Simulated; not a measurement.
# Migration path: V_C in MgAl₂C₂

A C vacancy in MgAl₂C₂ (P3̄m1), in a supercell of 90 atoms with charge +4. A path for a C atom between two relaxed sites was found by the nudged elastic band method with five images, the highest of which climbs to the saddle (PBEsol). Points are images; the line only guides the eye.

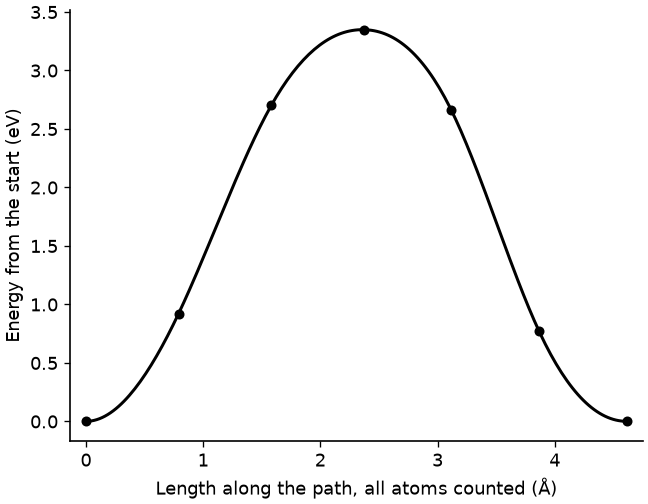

The barrier is 3.35 eV, the same both ways to within 0.01 eV. At the highest image the moving C atom is 1.87 Å from its nearest neighbour, an Al atom, against 1.99 Å at the start. With an assumed attempt frequency of 10¹³ per second, that means practically no hops at 800 K. No image-charge correction is applied; it largely cancels along a path at fixed charge. Whether MgAl₂C₂ takes this structure at room conditions isn't tested here.

Unless a measurement is named, the values are calculated.

Measured cost: 18 s on 1 × NVIDIA GB200 (shared by up to 2 runs) with 32 threads of Arm Neoverse V2, shared host (nudged elastic band, PBEsol, Mg18Al36C35, 89 atoms, charge +4, k-mesh 1×1×1, cutoff 420 eV).
